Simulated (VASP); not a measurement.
# CaF₂: electron bands

Fluorite (CaF₂) in the cubic space group Fm3̄m, with a = 5.462 Å. The bands below were calculated in VASP with the r²SCAN functional (a plane-wave cutoff of 460 eV and 8 × 8 × 8 k-points). Dots are the computed points. Zero is the top of the valence band.

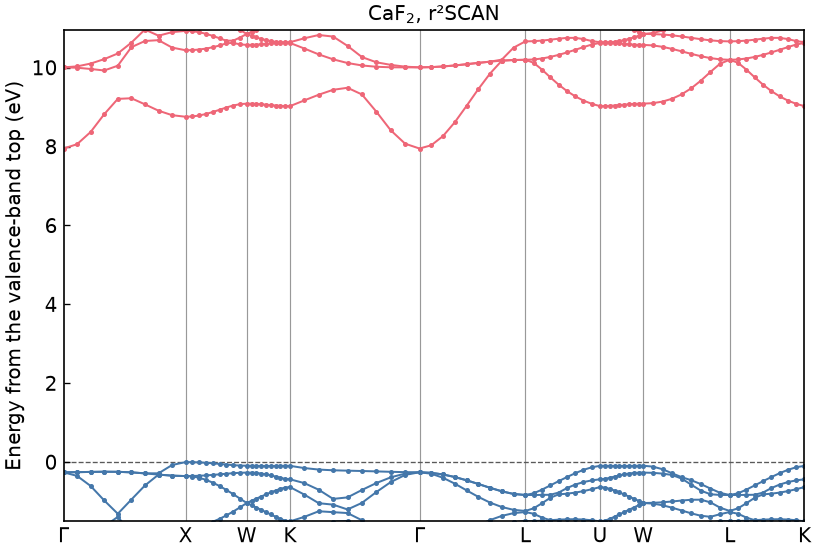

Along this path the valence-band top lies at X and the conduction-band bottom at Γ. The gap between them is 7.95 eV and indirect; the smallest vertical gap is 8.21 eV, at Γ.

The run (VASP, SCF and bands, r2SCAN, CaF2, 3 atoms, k-mesh 8×8×8, cutoff 460 eV) took 3.8 min on 4 MPI ranks of AMD EPYC 7R43 (Zen 3), shared host.
